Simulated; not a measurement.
# Where Al_N puts its levels in the gap of AlN (P6_3mc), part 2 of 2

Wanted: the transition levels of a antisite in AlN (P6_3mc), from a cell of 72 host atoms with 1 N taken out and 1 Al put in.

Place-levels on r2SCAN runs: charge-transition levels and formation energies with image-charge correction and potential alignment at the atomic sites.

So far: Set-up; Charge states; place-levels, r2SCAN.

## 3. place-levels, r2SCAN (continued)

Levels between the charges placed, in eV above the valence top:

```tsv
	gap (eV)	(+2/+1)	(+1/0)	(0/−1)	(−1/−2)
r2SCAN	4.88	2.31	2.84	3.63	3.99
```

Corrections by state:

```tsv
charge	moment (μB)	image terms and alignment (eV)	band filling (eV)	ε used	over the lowest of its charge, as the program ranks them, band filling apart (eV)
+2	0.0	1.078	-	principal values (8.13, 8.13, 9.66)	0.000
+1	1.0	0.333	-	principal values (8.13, 8.13, 9.66)	0.000
0	2.0	0.000	-	-	0.000
−1	1.0	0.133	-	principal values (8.13, 8.13, 9.66)	0.000
−2	0.0	0.718	-	principal values (8.13, 8.13, 9.66)	0.000
0	0.0	0.000	-	-	0.470
```

The charged structures listed were also run neutral, and place-levels reads from each pair, by the potential or the spins, how wide the charge is by which they differ; that can be the carrier of either run.

```tsv
charge	rms radius (Å)	spread where it is widest against the cell (Å)	wide from (Å)	reading
+2	2.4	1.67	1.72	narrow
+1	1.9	1.49	1.72	narrow
−1	1.9	1.34	1.40	narrow
−2	2.0	1.25	1.40	narrow
```

The neutral runs of these pairs need not share the spin of the lowest neutral state, and very wide values only mean spread over the cell.

From the program's caveats on the states, each cut to its opening words:

- charge +2, −2: it parts from the run that its charge is read beside by 2 carriers, of which the mean alone is read, by its potential at epsilon [4.48, 4.48, 4.71], taken for [...]
- charge +2: its alignment with the host at atomic sites is doubtful: the mean over the far sites moves by -0.0564 eV from their farther parts to their nearer, more than [...]
- charge +2: the far atoms show a dipole or second moment of the defect's charge, for which the correction takes or leaves out 0.084 eV: further moments aren't read, and [...]
- charge +2: its displacements don't fall off away from the defect: farther atoms stand 0.058 Å off the host's places
- charge +1 (1 μB): its displacements don't fall off away from the defect: farther atoms stand 0.039 Å off the host's places
- charge +1 (1 μB), 0 (2 μB), −1 (1 μB): flagged: stability check not made
- charge 0 (2 μB): the far atoms show a dipole or second moment of the defect's charge, for which the correction takes or leaves out 0.068 eV: further moments aren't read, and [...]
- charge 0 (2 μB), −1 (1 μB): its displacements don't fall off away from the defect: farther atoms stand 0.045 Å off the host's places
- charge −2: its alignment with the host at atomic sites is doubtful: the mean over the far sites moves by +0.1161 eV from their farther parts to their nearer, more than [...]
- charge −2: its displacements don't fall off away from the defect: farther atoms stand 0.043 Å off the host's places
- charge 0: its displacements don't fall off away from the defect: farther atoms stand 0.062 Å off the host's places

The host's formation energy from the elements is -1.629 eV per atom; it sets how far the chemical potentials can move.

Limit set by the element alone; other compounds of these elements are not counted. Chemical potentials from the elements' reference states: Al 0.00 eV, N -3.26 eV. Formation energy by charge state (Al-rich; gap 4.88 eV):

```tsv
charge	at valence top (eV)	at conduction bottom (eV)	correction included (eV)
+2	4.04	13.80	1.08
+1	6.35	11.23	0.33
0	9.19	9.19	0.00
−1	12.82	7.93	0.13
−2	16.80	7.03	0.72
```

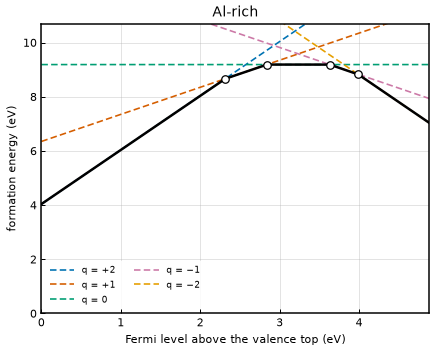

Formation energy against Fermi level; the thick line follows the lowest charge state and circles mark the transition levels.

Limit set by the element alone; other compounds of these elements are not counted. Chemical potentials from the elements' reference states: N 0.00 eV, Al -3.26 eV. Formation energy by charge state (N-rich; gap 4.88 eV):

```tsv
charge	at valence top (eV)	at conduction bottom (eV)	correction included (eV)
+2	10.55	20.32	1.08
+1	12.86	17.75	0.33
0	15.70	15.70	0.00
−1	19.33	14.45	0.13
−2	23.32	13.55	0.72
```

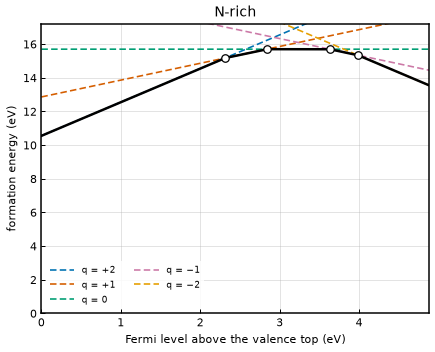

Formation energy against Fermi level; the thick line follows the lowest charge state and circles mark the transition levels.

The charge transition levels (eV, zero at the valence-band top of the host):

```tsv
	conduction bottom	valence top
Al_N	4.88	0.00
```

```tsv
	level	energy (eV)
Al_N	(+2/+1)	2.31
Al_N	(+1/0)	2.84
Al_N	(0/−1)	3.63
Al_N	(−1/−2)	3.99
```

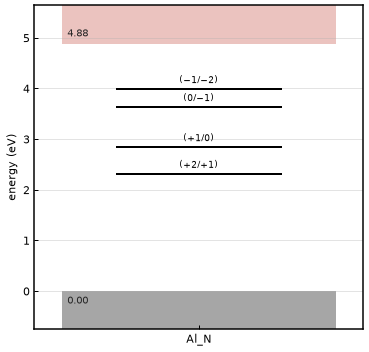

Charge transition levels. Shaded: valence and conduction bands.

## 4. Placing the levels, PBEsol

PBEsol on the same structure is run to see how far the result rests on the functional, though not on the errors that semilocal functionals share; the sampling changes too, to one point at (¼, ¼, ¼), so differences hold both changes.

Contents of qm2.pbesol/input.yaml:

```yaml
crystal:
  checkpoint: "../qm2.relax.run"
  host: checkpoint
total_charge: -2
basis:
  ecutwfc: 420
  xc_grid: 2
hamiltonian:
  xc: pbesol
kpoints:
  mp_grid: { grid: [1, 1, 1], shift: [0.25, 0.25, 0.25] }
scf:
  occupations: { method: fermi_dirac, width: 0.01 }
  max_iter: 80
output:
  forces: true
  eigenvalues: true
  charged_corrections:
    epsilon: [4.48, 4.48, 4.71]
    static_epsilon: [8.13, 8.13, 9.66]
    defect_position: [0.555556, 0.444444, 0.440398]
checkpoint:
  write: "../qm2.pbesol.run"
  compress: false
  write_wavefunctions: false
  write_every: 100000
```

Run time: 9.9 s. Hardware: 4 threads of Arm Neoverse V1, shared host; peak memory 1.2 GiB; 37 s of CPU time.

Contents of levels.pbesol.yaml:

```yaml
host:
  run: host.pbesol.run
  levels_from: { run: edges.pbesol.run }
states: [qm2.pbesol.run, qm1_M1.pbesol.run, q0.pbesol.run, qp1_M1.pbesol.run, qp2.pbesol.run, q0_M2.pbesol.run]
geometry_from:
  qm2.pbesol.run: qm2.relax.run
  qm1_M1.pbesol.run: qm1_M1.relax.run
  q0.pbesol.run: q0.relax_smeared.run
  qp1_M1.pbesol.run: qp1_M1.relax.run
  qp2.pbesol.run: qp2.relax.run
  q0_M2.pbesol.run: q0_M2.relax.run
  host.pbesol.run: host.relax.run
chemical_potentials:
  "N":
    energy: -378.471758
    dataset: "<sha256 of the dataset>"
  Al:
    energy: -524.553864
    dataset: <sha256 of the dataset>
```

Launch:

```
> dft place-levels levels.pbesol.yaml -- --threads 4 --pin off --max-ram 7536MiB
```

Log:

```text
Error: geometry_from (host.relax.run): name the neutral relaxation on whose last places the host stands, to 0.0002 Å
```

Run time: 0.05 s. Hardware: 4 threads.

The input was rejected at the start.

The program's message: “Error: geometry_from (host.relax.run): name the neutral relaxation on whose last places the host stands, to 0.0002 Å”

## 5. Summary of results

| Property | Result |
| --- | --- |
| gap of the host | 4.88 eV (r2SCAN) |
| level (plus 2/plus 1) | 2.31 eV above the valence top |
| level (plus 1/0) | 2.84 eV above the valence top |
| level (0/minus 1) | 3.63 eV above the valence top |
| level (minus 1/minus 2) | 3.99 eV above the valence top |
| lowest of the charges placed, just above the valence top (0.02 eV) | +2 |
| lowest of the charges placed, just below the conduction bottom (0.02 eV) | −2 |
| lowest formation energy at mid-gap of the charges run, Al-rich | 8.79 eV |
| lowest formation energy at mid-gap of the charges run, N-rich | 15.30 eV |

What this shows: Of the charges placed (−2, −1, 0, +1 and +2), the lowest changes at 2.31 eV (+2/+1), 2.84 eV (+1/0), 3.63 eV (0/−1) and 3.99 eV (−1/−2) above the valence top, in a gap of 4.88 eV. Charges above +2 and below −2 were not placed, so these runs say nothing of levels that involve them. States placed: +2 at 0 μB; +1 at 1 μB; 0 at 2 μB and 0 μB; −1 at 1 μB; −2 at 0 μB. Other spin states or structures, where not listed, weren't placed. At charge +2 the atom put in ends up to 1.0 Å from its starting place, so the name tells the start alone and the levels can join different sites. The program doubts the alignment of potentials for at least one state, a sign that the cell is small. Limits: r2SCAN makes the gap too small and tends to spread out bound carriers; where a gas molecule sets a chemical potential or the host's formation energy, its binding is uncorrected; force components of up to 0.15 eV/Å remain in a run at the final settings.

[Logs are printed without paths, hosts, clocks, repeated set-up lines and the standing remarks that a program may print on its own settings, such as how far it seeks lower states.]

[Hosts, paths, dates, database ids (printed as entryN), source tags and the programs' standing remarks are cut or masked in the printed files.]

[Where a table of states has a column of steps, it counts the stored structures, which are thinned; the runs took as many ionic steps or more.]

[A defect's name tells the site on which it was built; relaxed atoms can leave that site.]

[For some hosts the program warned that the k-mesh of the response run may be too coarse for force constants and the static dielectric constant; such warnings are not shown here.]
